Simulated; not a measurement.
Geometry relaxation, with input and output: GaP (part 1 of 2)

- system: GaP (slab, 24 atoms in the cell)
- method: DFT PBE, scalar-relativistic, plane waves, PAW, no spin polarisation

The structure derives from an entry of the Crystallography Open Database. The input holds or restrains some coordinates. Forces given for the steps count only the free coordinates. It belongs to a series of runs on one base structure; here: clean slab, lower planes held.

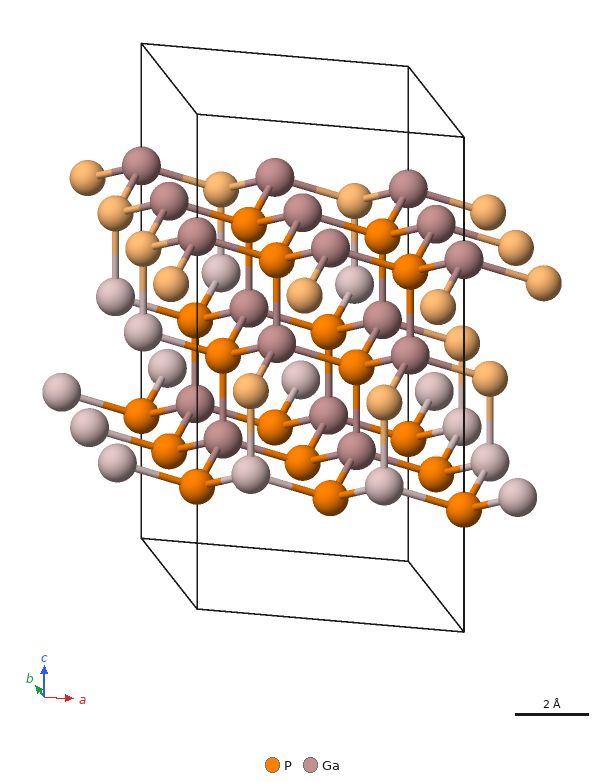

The structure as given in the input (ball-and-stick view of the cell of the calculation, with the vacuum cut short, seen slightly off an axis; neighbours outside the cell are drawn fainter). An atom can appear more than once, as a periodic image.

Summary:

| quantity | value |
| --- | --- |
| outcome | converged under the restraints of the input |
| electrons treated | 216 |
| free energy | −54465.2825 eV |
| work function, top face | 3.31 eV |
| work function, bottom face | 6.07 eV |
| Fermi energy | 0.208 eV |
| gap on the k-point mesh | none (metallic) |
| final volume | 1215.24 Å³ |
| work function (upper face) | 3.31 eV |
| largest force (length of the vector) at the end, held atoms and coordinates included | 0.575 eV/Å |
| hardware | 4 threads of Intel Xeon (Sapphire Rapids), 32 GiB of memory available, shared host |
| wall time | 19 s (CPU time 73 s) |
| peak memory | 2 GiB |

Input:
```yaml
crystal:
  lattice:
    - [7.7853497811, 0.0, 0.0]
    - [-3.8926748905, 6.7423106877, 0.0]
    - [0.0, 0.0, 23.1513004123]
  atoms:
    - { symbol: P, position: [0.5, 0.0, 0.3455529434] }
    - { symbol: P, position: [0.5, 0.5, 0.3455529434] }
    - { symbol: P, position: [0.0, 0.0, 0.3455529434] }
    - { symbol: P, position: [0.0, 0.5, 0.3455529434] }
    - { symbol: Ga, position: [0.1666666667, 0.8333333333, 0.3798745115] }
    - { symbol: Ga, position: [0.1666666667, 0.3333333333, 0.3798745115] }
    - { symbol: Ga, position: [0.6666666667, 0.8333333333, 0.3798745115] }
    - { symbol: Ga, position: [0.6666666667, 0.3333333333, 0.3798745115] }
    - { symbol: P, position: [0.6666666667, 0.8333333333, 0.4828392159] }
    - { symbol: P, position: [0.6666666667, 0.3333333333, 0.4828392159] }
    - { symbol: P, position: [0.1666666667, 0.8333333333, 0.4828392159] }
    - { symbol: P, position: [0.1666666667, 0.3333333333, 0.4828392159] }
    - { symbol: Ga, position: [0.3333333333, 0.6666666667, 0.5171607841] }
    - { symbol: Ga, position: [0.3333333333, 0.1666666667, 0.5171607841] }
    - { symbol: Ga, position: [0.8333333333, 0.6666666667, 0.5171607841] }
    - { symbol: Ga, position: [0.8333333333, 0.1666666667, 0.5171607841] }
    - { symbol: P, position: [0.8333333333, 0.6666666667, 0.6201254885] }
    - { symbol: P, position: [0.8333333333, 0.1666666667, 0.6201254885] }
    - { symbol: P, position: [0.3333333333, 0.6666666667, 0.6201254885] }
    - { symbol: P, position: [0.3333333333, 0.1666666667, 0.6201254885] }
    - { symbol: Ga, position: [0.5, 0.5, 0.6544470566] }
    - { symbol: Ga, position: [0.5, 0.0, 0.6544470566] }
    - { symbol: Ga, position: [0.0, 0.5, 0.6544470566] }
    - { symbol: Ga, position: [0.0, 0.0, 0.6544470566] }
basis:
  ecutwfc: 420
kpoints:
  mp_grid: { grid: [2, 2, 1] }
hamiltonian:
  xc: pbe
scf:
  occupations: { method: gaussian, width: 0.05 }
output:
  forces: true
  eigenvalues: true
relax:
  adjacent_minimum: "off"
  f_tol: 0.03
  max_steps: 70
  constraints: [{ sites: [0, 1, 2, 3, 4, 5, 6, 7, 8, 9, 10, 11] }]
efield:
  axis: 3
  dipole_correction: true
  ramp_width: 0.04
```

Launched with:
```bash
dft run input.yaml --threads 4 --pin off --max-ram 10240MiB --backend cpu --events-out ev --progress --plain --runs-dir out
```

The program's output:
```
Engine: dft, x86_64-unknown-linux-gnu
Pseudopotentials: kind: paw
Pseudopotential: P, paw, valence charge 5, recommended cutoff 420 eV (normal), P.paw
Pseudopotential: Ga, paw, valence charge 13, recommended cutoff 420 eV (normal), Ga.paw
Functional definition: PBE
  parameter kappa = 0.804
  parameter beta = 0.06672455060314922
  exchange = pbe_x(kappa = kappa, mu = beta*pi^2/3)
  correlation = pbe_c(beta = beta)
Crystal: 24 atoms, lattice volume = 1215.241 Å³
Basis set: ecut = 420 eV, 23639 PW (Γ), exchange–correlation on 108×108×320 points (8 copies of the dense FFT grid, shifted against one another)
Bands: 132, of which v1, the nominal top of the filled ones, is band 108 counted from 1 (107 counted from 0)
Symmetry: 24 space group operations
Space group: P3m1 (ITA 156), of the structure as read, at distance tolerance 1.1e-4 Å
k-points: 2 of 4
Non-local potential: P, projectors of the file, l = 0: 2, l = 1: 2, l = 2: 2
Non-local potential: Ga, projectors of the file, l = 0: 2, l = 1: 2, l = 2: 3, l = 3: 1
PAW form: soft (Blöchl's): semilocal exchange-correlation on the pseudo side does not see the compensation charge
PAW one-centre angular grid: P, 110 points (default); XC on 64 Gauss nodes
PAW one-centre angular grid: Ga, 590 points (default); XC on 64 Gauss nodes
Initial density: superposition of atomic densities (neutral atoms: chi_scale 0, normalization atom), corrected by the library's trained network
Initial wavefunctions: pseudopotential atomic-orbital guess
Functional: x = pbe(κ = 0.804, μ = 0.2195149727645171), c = pbe(β = 0.06672455060314922)
SCF iter   1: F=—  HF=-54465.083773 eV  |F-HF|=—  |Δ(HF+E_count)|=         —  Δρ=1.82e-3  dr2=3.09e-1  ethr=1.77e-3  p=0.743 e·Å  D=1.11e-1 V/Å  ΔV_dip=-2.56 eV  dr2_dipole=1.43e-1  V_vac-E_F(+/−)=3.45/6.02 eV  ⟨swp⟩=9.0  Hψ=1324  notcnv=0  defer=8
efield: sawtooth ramp at fractional position 0.9800 (placed from the atoms, in the widest stretch of the axis that holds none; the zero of the levels goes with the place), width 0.0400; the density the first Hamiltonian is built on has a dipole p = 0.743 e·Å; the dipole correction subtracts the counter field D = 1.11e-1 V/Å, which shifts the + side's vacuum level by -2.56 eV against the − side's; the planar-averaged density in the ramp window peaks in size at 5.0e-5 e/Å³
preconditioner: auto → LDOS  [insulator: Δε(μ)=0.218 eV  Ē_g=13.192 eV  σ=0.050 eV  W_gap=0.58  n_scr=188 (ndim 8)  ℏωp=15.7 eV  f_vac=0.541  D(μ)=33.83/eV (n_scr^D=226)  ε∞_Penn≈2.4  β→1.0]
SCF iter   2: F=—  HF=-54465.065063 eV  |F-HF|=—  |Δ(HF+E_count)|=   1.87e-2  Δρ=1.49e-3  dr2=6.44e-2  ethr=1.43e-4  p=0.754 e·Å  D=1.12e-1 V/Å  ΔV_dip=-2.60 eV  dr2_dipole=1.18e-3  V_vac-E_F(+/−)=3.41/6.01 eV  ⟨swp⟩=2.0  Hψ=534  notcnv=0  defer=34
SCF iter   3: F=—  HF=-54465.061075 eV  |F-HF|=—  |Δ(HF+E_count)|=   3.99e-3  Δρ=9.35e-4  dr2=5.12e-2  ethr=2.98e-5  p=0.749 e·Å  D=1.11e-1 V/Å  ΔV_dip=-2.58 eV  dr2_dipole=1.46e-2  V_vac-E_F(+/−)=3.43/6.01 eV  ⟨swp⟩=2.0  Hψ=460  notcnv=0  defer=34
SCF iter   4: F=—  HF=-54465.055541 eV  |F-HF|=—  |Δ(HF+E_count)|=   5.53e-3  Δρ=6.18e-4  dr2=3.22e-2  ethr=2.37e-5  p=0.745 e·Å  D=1.11e-1 V/Å  ΔV_dip=-2.57 eV  dr2_dipole=8.65e-3  V_vac-E_F(+/−)=3.44/6.00 eV  ⟨swp⟩=2.5  Hψ=389  notcnv=0  defer=34
SCF iter   5: F=—  HF=-54465.053032 eV  |F-HF|=—  |Δ(HF+E_count)|=   2.51e-3  Δρ=4.27e-4  dr2=1.10e-2  ethr=1.49e-5  p=0.737 e·Å  D=1.10e-1 V/Å  ΔV_dip=-2.54 eV  dr2_dipole=2.10e-3  V_vac-E_F(+/−)=3.46/6.00 eV  ⟨swp⟩=2.0  Hψ=241  notcnv=0  defer=34
SCF iter   6: F=—  HF=-54465.051655 eV  |F-HF|=—  |Δ(HF+E_count)|=   1.38e-3  Δρ=2.17e-4  dr2=2.00e-3  ethr=5.11e-6  p=0.730 e·Å  D=1.09e-1 V/Å  ΔV_dip=-2.52 eV  dr2_dipole=6.35e-4  V_vac-E_F(+/−)=3.48/6.00 eV  ⟨swp⟩=2.0  Hψ=445  notcnv=0  defer=34
SCF iter   7: F=—  HF=-54465.051541 eV  |F-HF|=—  |Δ(HF+E_count)|=   1.14e-4  Δρ=1.14e-4  dr2=1.47e-3  ethr=9.27e-7  p=0.728 e·Å  D=1.08e-1 V/Å  ΔV_dip=-2.51 eV  dr2_dipole=7.56e-4  V_vac-E_F(+/−)=3.49/6.00 eV  ⟨swp⟩=2.0  Hψ=447  notcnv=0  defer=34
SCF iter   8: F=—  HF=-54465.051522 eV  |F-HF|=—  |Δ(HF+E_count)|=   1.83e-5  Δρ=5.35e-5  dr2=4.20e-4  ethr=6.80e-7  p=0.728 e·Å  D=1.08e-1 V/Å  ΔV_dip=-2.51 eV  dr2_dipole=2.11e-4  V_vac-E_F(+/−)=3.49/6.00 eV  ⟨swp⟩=1.0  Hψ=230  notcnv=0  defer=34
SCF iter   9: F=-54465.051499 eV  HF=-54465.051520 eV  |F-HF|=2.14e-5  |Δ(HF+E_count)|=   2.07e-6  Δρ=1.63e-5  dr2=2.17e-5  ethr=1.04e-8  p=0.728 e·Å  D=1.08e-1 V/Å  ΔV_dip=-2.51 eV  dr2_dipole=7.55e-6  V_vac-E_F(+/−)=3.49/6.00 eV  ⟨swp⟩=14.0  Hψ=1475  notcnv=0
SCF 1 converged in 9 iterations: F = -54465.051499 eV  dr2 = 2.17e-5
  greatest PAW one-centre occupation: 0.995 electrons in one spin orbital (limit 2), on the Ga atom at site 23 (counted from 0), in its partial waves of l = 2
relax step   1: F+E_penalty+E_count = -54465.05149881 eV  Δ(F+E_penalty+E_count) = +0.000e0 eV  max|allowed force component| = 8.850e-1 eV/Å  Δτ_max = 0.0000 Å  (9 SCF iters, dr2 threshold 2.25e-5 eV, accepted)
Initial density: handed on by an earlier stage of this run
Initial wavefunctions: those handed on with the density
iter 1 solved again at ethr=1.05e-3 eV; its pass at ethr=3.10e-3 eV (dr2=2.26e0 eV) is discarded
SCF iter   1: F=—  HF=-54465.256949 eV  |F-HF|=—  |Δ(HF+E_count)|=         —  Δρ=2.80e-3  dr2=2.20e0  ethr=1.05e-3  p=0.728 e·Å  D=1.08e-1 V/Å  ΔV_dip=-2.51 eV  dr2_dipole=1.20e0  V_vac-E_F(+/−)=3.42/5.93 eV  ⟨swp⟩=1.5  Hψ=642  notcnv=0  defer=34
efield: sawtooth ramp at fractional position 0.9800 (handed on by an earlier solve), width 0.0400; the density the first Hamiltonian is built on has a dipole p = 0.728 e·Å; the dipole correction subtracts the counter field D = 1.08e-1 V/Å, which shifts the + side's vacuum level by -2.51 eV against the − side's; the planar-averaged density in the ramp window peaks in size at 3.2e-6 e/Å³
preconditioner: auto → LDOS  [insulator: Δε(μ)=0.321 eV  Ē_g=13.246 eV  σ=0.050 eV  W_gap=0.59  n_scr=188 (ndim 8)  ℏωp=15.7 eV  f_vac=0.544  D(μ)=27.73/eV (n_scr^D=176)  ε∞_Penn≈2.4  β→1.0]
SCF iter   2: F=—  HF=-54465.220757 eV  |F-HF|=—  |Δ(HF+E_count)|=   3.62e-2  Δρ=8.76e-4  dr2=1.67e-1  ethr=1.02e-3  p=0.763 e·Å  D=1.14e-1 V/Å  ΔV_dip=-2.63 eV  dr2_dipole=8.88e-2  V_vac-E_F(+/−)=3.38/6.01 eV  ⟨swp⟩=1.0  Hψ=230  notcnv=0  defer=34
SCF iter   3: F=—  HF=-54465.217156 eV  |F-HF|=—  |Δ(HF+E_count)|=   3.60e-3  Δρ=5.39e-4  dr2=2.86e-2  ethr=7.75e-5  p=0.770 e·Å  D=1.15e-1 V/Å  ΔV_dip=-2.65 eV  dr2_dipole=1.17e-2  V_vac-E_F(+/−)=3.38/6.03 eV  ⟨swp⟩=2.0  Hψ=301  notcnv=0  defer=34
SCF iter   4: F=—  HF=-54465.215770 eV  |F-HF|=—  |Δ(HF+E_count)|=   1.39e-3  Δρ=2.57e-4  dr2=2.67e-3  ethr=1.32e-5  p=0.771 e·Å  D=1.15e-1 V/Å  ΔV_dip=-2.66 eV  dr2_dipole=7.49e-4  V_vac-E_F(+/−)=3.38/6.04 eV  ⟨swp⟩=2.0  Hψ=374  notcnv=0  defer=34
SCF iter   5: F=—  HF=-54465.215489 eV  |F-HF|=—  |Δ(HF+E_count)|=   2.80e-4  Δρ=1.07e-4  dr2=4.13e-4  ethr=1.24e-6  p=0.770 e·Å  D=1.15e-1 V/Å  ΔV_dip=-2.66 eV  dr2_dipole=3.74e-5  V_vac-E_F(+/−)=3.38/6.04 eV  ⟨swp⟩=2.0  Hψ=397  notcnv=0  defer=34
SCF iter   6: F=—  HF=-54465.215438 eV  |F-HF|=—  |Δ(HF+E_count)|=   5.18e-5  Δρ=5.38e-5  dr2=2.25e-4  ethr=1.91e-7  p=0.768 e·Å  D=1.14e-1 V/Å  ΔV_dip=-2.65 eV  dr2_dipole=1.26e-4  V_vac-E_F(+/−)=3.39/6.04 eV  ⟨swp⟩=2.0  Hψ=447  notcnv=0  defer=34
SCF iter   7: F=—  HF=-54465.215438 eV  |F-HF|=—  |Δ(HF+E_count)|=   1.11e-7  Δρ=2.95e-5  dr2=5.39e-5  ethr=1.04e-7  p=0.767 e·Å  D=1.14e-1 V/Å  ΔV_dip=-2.65 eV  dr2_dipole=1.35e-5  V_vac-E_F(+/−)=3.39/6.04 eV  ⟨swp⟩=1.0  Hψ=230  notcnv=0  defer=34
SCF iter   8: F=-54465.215410 eV  HF=-54465.215438 eV  |F-HF|=2.82e-5  |Δ(HF+E_count)|=   4.65e-7  Δρ=2.48e-5  dr2=2.60e-5  ethr=2.27e-8  p=0.766 e·Å  D=1.14e-1 V/Å  ΔV_dip=-2.64 eV  dr2_dipole=2.04e-6  V_vac-E_F(+/−)=3.39/6.03 eV  ⟨swp⟩=12.5  Hψ=1380  notcnv=0
SCF 2 converged in 8 iterations: F = -54465.215410 eV  dr2 = 2.60e-5
relax step   2: F+E_penalty+E_count = -54465.21540990 eV  Δ(F+E_penalty+E_count) = -1.639e-1 eV  max|allowed force component| = 4.372e-1 eV/Å  Δτ_max = 0.0464 Å  (8 SCF iters, dr2 threshold 4.90e-5 eV, accepted)
iter 1 solved again at ethr=2.39e-4 eV; its pass at ethr=3.10e-3 eV (dr2=5.16e-1 eV) is discarded
SCF iter   1: F=—  HF=-54465.298666 eV  |F-HF|=—  |Δ(HF+E_count)|=         —  Δρ=1.99e-3  dr2=4.82e-1  ethr=2.39e-4  p=0.766 e·Å  D=1.14e-1 V/Å  ΔV_dip=-2.64 eV  dr2_dipole=2.18e-1  V_vac-E_F(+/−)=3.35/5.99 eV  ⟨swp⟩=2.0  Hψ=671  notcnv=0  defer=34
efield: sawtooth ramp at fractional position 0.9800 (handed on by an earlier solve), width 0.0400; the density the first Hamiltonian is built on has a dipole p = 0.766 e·Å; the dipole correction subtracts the counter field D = 1.14e-1 V/Å, which shifts the + side's vacuum level by -2.64 eV against the − side's; the planar-averaged density in the ramp window peaks in size at 4.4e-6 e/Å³
preconditioner: auto → LDOS  [metal: Δε(μ)=0.040 eV  Ē_g=13.242 eV  σ=0.050 eV  W_gap=0.39  n_scr=188 (ndim 8)  ℏωp=15.7 eV  f_vac=0.541  D(μ)=25.29/eV (n_scr^D=152)  β→1.0]
SCF iter   2: F=—  HF=-54465.285058 eV  |F-HF|=—  |Δ(HF+E_count)|=   1.36e-2  Δρ=9.13e-4  dr2=9.72e-2  ethr=2.23e-4  p=0.788 e·Å  D=1.17e-1 V/Å  ΔV_dip=-2.71 eV  dr2_dipole=4.84e-2  V_vac-E_F(+/−)=3.32/6.04 eV  ⟨swp⟩=2.0  Hψ=296  notcnv=0  defer=34
SCF iter   3: F=—  HF=-54465.284008 eV  |F-HF|=—  |Δ(HF+E_count)|=   1.05e-3  Δρ=7.00e-4  dr2=2.49e-2  ethr=4.50e-5  p=0.794 e·Å  D=1.18e-1 V/Å  ΔV_dip=-2.74 eV  dr2_dipole=6.17e-3  V_vac-E_F(+/−)=3.31/6.05 eV  ⟨swp⟩=2.0  Hψ=334  notcnv=0  defer=34
SCF iter   4: F=—  HF=-54465.280904 eV  |F-HF|=—  |Δ(HF+E_count)|=   3.10e-3  Δρ=2.90e-4  dr2=1.70e-3  ethr=1.15e-5  p=0.797 e·Å  D=1.19e-1 V/Å  ΔV_dip=-2.75 eV  dr2_dipole=2.20e-4  V_vac-E_F(+/−)=3.31/6.06 eV  ⟨swp⟩=2.0  Hψ=445  notcnv=0  defer=34
SCF iter   5: F=—  HF=-54465.280703 eV  |F-HF|=—  |Δ(HF+E_count)|=   2.01e-4  Δρ=1.23e-4  dr2=7.04e-4  ethr=7.85e-7  p=0.797 e·Å  D=1.19e-1 V/Å  ΔV_dip=-2.75 eV  dr2_dipole=9.38e-5  V_vac-E_F(+/−)=3.32/6.06 eV  ⟨swp⟩=2.0  Hψ=479  notcnv=0  defer=34
SCF iter   6: F=—  HF=-54465.280655 eV  |F-HF|=—  |Δ(HF+E_count)|=   4.79e-5  Δρ=6.02e-5  dr2=2.17e-4  ethr=3.26e-7  p=0.796 e·Å  D=1.19e-1 V/Å  ΔV_dip=-2.74 eV  dr2_dipole=4.70e-5  V_vac-E_F(+/−)=3.32/6.06 eV  ⟨swp⟩=2.0  Hψ=439  notcnv=0  defer=34
SCF iter   7: F=—  HF=-54465.280657 eV  |F-HF|=—  |Δ(HF+E_count)|=   2.05e-6  Δρ=4.23e-5  dr2=1.13e-4  ethr=1.01e-7  p=0.795 e·Å  D=1.18e-1 V/Å  ΔV_dip=-2.74 eV  dr2_dipole=1.63e-5  V_vac-E_F(+/−)=3.32/6.06 eV  ⟨swp⟩=1.5  Hψ=233  notcnv=0  defer=34
SCF iter   8: F=—  HF=-54465.280646 eV  |F-HF|=—  |Δ(HF+E_count)|=   1.17e-5  Δρ=2.67e-5  dr2=4.70e-5  ethr=5.25e-8  p=0.794 e·Å  D=1.18e-1 V/Å  ΔV_dip=-2.74 eV  dr2_dipole=1.13e-5  V_vac-E_F(+/−)=3.33/6.06 eV  ⟨swp⟩=2.5  Hψ=391  notcnv=0  defer=34
SCF iter   9: F=-54465.280628 eV  HF=-54465.280641 eV  |F-HF|=1.24e-5  |Δ(HF+E_count)|=   4.82e-6  Δρ=1.82e-5  dr2=1.16e-5  ethr=5.53e-9  p=0.793 e·Å  D=1.18e-1 V/Å  ΔV_dip=-2.73 eV  dr2_dipole=1.76e-6  V_vac-E_F(+/−)=3.33/6.06 eV  ⟨swp⟩=12.0  Hψ=1572  notcnv=0
SCF 3 converged in 9 iterations: F = -54465.280628 eV  dr2 = 1.16e-5
relax step   3: F+E_penalty+E_count = -54465.28062848 eV  Δ(F+E_penalty+E_count) = -6.522e-2 eV  max|allowed force component| = 5.413e-2 eV/Å  Δτ_max = 0.0626 Å  (9 SCF iters, dr2 threshold 1.19e-5 eV, accepted)
SCF iter   1: F=—  HF=-54465.283917 eV  |F-HF|=—  |Δ(HF+E_count)|=         —  Δρ=6.60e-4  dr2=6.57e-2  ethr=2.43e-4  p=0.793 e·Å  D=1.18e-1 V/Å  ΔV_dip=-2.73 eV  dr2_dipole=3.71e-2  V_vac-E_F(+/−)=3.31/6.04 eV  ⟨swp⟩=3.0  Hψ=387  notcnv=0  defer=34
efield: sawtooth ramp at fractional position 0.9800 (handed on by an earlier solve), width 0.0400; the density the first Hamiltonian is built on has a dipole p = 0.793 e·Å; the dipole correction subtracts the counter field D = 1.18e-1 V/Å, which shifts the + side's vacuum level by -2.73 eV against the − side's; the planar-averaged density in the ramp window peaks in size at 5.0e-6 e/Å³
preconditioner: auto → LDOS  [insulator: Δε(μ)=0.065 eV  Ē_g=13.236 eV  σ=0.050 eV  W_gap=0.53  n_scr=188 (ndim 8)  ℏωp=15.7 eV  f_vac=0.542  D(μ)=24.31/eV (n_scr^D=152)  ε∞_Penn≈2.4  β→1.0]
SCF iter   2: F=—  HF=-54465.282460 eV  |F-HF|=—  |Δ(HF+E_count)|=   1.46e-3  Δρ=2.04e-4  dr2=6.32e-3  ethr=3.04e-5  p=0.799 e·Å  D=1.19e-1 V/Å  ΔV_dip=-2.75 eV  dr2_dipole=3.43e-3  V_vac-E_F(+/−)=3.31/6.06 eV  ⟨swp⟩=1.0  Hψ=304  notcnv=0  defer=34
SCF iter   3: F=—  HF=-54465.282386 eV  |F-HF|=—  |Δ(HF+E_count)|=   7.35e-5  Δρ=1.48e-4  dr2=2.92e-3  ethr=2.93e-6  p=0.800 e·Å  D=1.19e-1 V/Å  ΔV_dip=-2.76 eV  dr2_dipole=1.46e-3  V_vac-E_F(+/−)=3.31/6.06 eV  ⟨swp⟩=2.0  Hψ=292  notcnv=0  defer=34
SCF iter   4: F=—  HF=-54465.282275 eV  |F-HF|=—  |Δ(HF+E_count)|=   1.11e-4  Δρ=7.27e-5  dr2=2.79e-4  ethr=1.35e-6  p=0.801 e·Å  D=1.19e-1 V/Å  ΔV_dip=-2.76 eV  dr2_dipole=1.21e-4  V_vac-E_F(+/−)=3.31/6.07 eV  ⟨swp⟩=2.0  Hψ=409  notcnv=0  defer=34
SCF iter   5: F=—  HF=-54465.282220 eV  |F-HF|=—  |Δ(HF+E_count)|=   5.55e-5  Δρ=2.87e-5  dr2=4.54e-5  ethr=1.29e-7  p=0.801 e·Å  D=1.19e-1 V/Å  ΔV_dip=-2.76 eV  dr2_dipole=1.49e-5  V_vac-E_F(+/−)=3.31/6.07 eV  ⟨swp⟩=2.0  Hψ=378  notcnv=0  defer=34
SCF iter   6: F=—  HF=-54465.282481 eV  |F-HF|=—  |Δ(HF+E_count)|=   2.62e-4  Δρ=1.16e-5  dr2=6.85e-6  ethr=2.10e-8  p=0.800 e·Å  D=1.19e-1 V/Å  ΔV_dip=-2.76 eV  dr2_dipole=2.13e-8  V_vac-E_F(+/−)=3.31/6.07 eV  ⟨swp⟩=2.0  Hψ=339  notcnv=0  defer=34
SCF iter   7: F=—  HF=-54465.282482 eV  |F-HF|=—  |Δ(HF+E_count)|=   4.05e-7  Δρ=6.90e-6  dr2=3.60e-6  ethr=3.17e-9  p=0.800 e·Å  D=1.19e-1 V/Å  ΔV_dip=-2.76 eV  dr2_dipole=5.65e-7  V_vac-E_F(+/−)=3.31/6.07 eV  ⟨swp⟩=2.0  Hψ=446  notcnv=0  defer=34
SCF iter   8: F=—  HF=-54465.282482 eV  |F-HF|=—  |Δ(HF+E_count)|=   1.59e-7  Δρ=4.86e-6  dr2=8.33e-7  ethr=1.67e-9  p=0.800 e·Å  D=1.19e-1 V/Å  ΔV_dip=-2.76 eV  dr2_dipole=2.34e-8  V_vac-E_F(+/−)=3.31/6.07 eV  ⟨swp⟩=2.0  Hψ=445  notcnv=0  defer=34
SCF iter   9: F=—  HF=-54465.282482 eV  |F-HF|=—  |Δ(HF+E_count)|=   3.28e-8  Δρ=2.80e-6  dr2=4.20e-7  ethr=3.85e-10  p=0.800 e·Å  D=1.19e-1 V/Å  ΔV_dip=-2.76 eV  dr2_dipole=4.39e-8  V_vac-E_F(+/−)=3.31/6.07 eV  ⟨swp⟩=2.0  Hψ=449  notcnv=0  defer=34
SCF iter  10: F=—  HF=-54465.282482 eV  |F-HF|=—  |Δ(HF+E_count)|=   2.63e-9  Δρ=1.62e-6  dr2=1.41e-7  ethr=1.94e-10  p=0.800 e·Å  D=1.19e-1 V/Å  ΔV_dip=-2.76 eV  dr2_dipole=4.88e-9  V_vac-E_F(+/−)=3.31/6.07 eV  ⟨swp⟩=2.0  Hψ=445  notcnv=0  defer=34
SCF iter  11: F=-54465.282482 eV  HF=-54465.282482 eV  |F-HF|=1.09e-8  |Δ(HF+E_count)|=   4.33e-9  Δρ=8.14e-7  dr2=3.11e-8  ethr=4.63e-11  p=0.800 e·Å  D=1.19e-1 V/Å  ΔV_dip=-2.76 eV  dr2_dipole=8.07e-11  V_vac-E_F(+/−)=3.31/6.07 eV  ⟨swp⟩=12.0  Hψ=1272  notcnv=0
SCF 4 converged in 11 iterations: F = -54465.282482 eV  dr2 = 3.11e-8
relax step   4: F+E_penalty+E_count = -54465.28248164 eV  Δ(F+E_penalty+E_count) = -1.853e-3 eV  max|allowed force component| = 6.457e-3 eV/Å  Δτ_max = 0.0209 Å  (11 SCF iters, accepted)
```

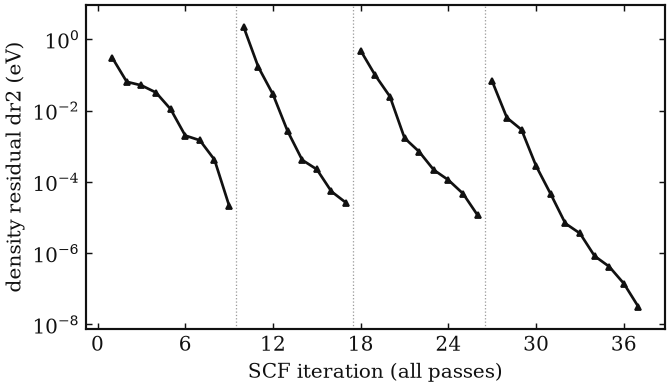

Convergence of the self-consistent field: density residual dr2 against the SCF iteration. The dotted lines part the SCF passes of the relaxation: geometry steps, rejected trials and re-solves on a re-selected basis. The passes take 9, 8, 9 and 11 iterations.
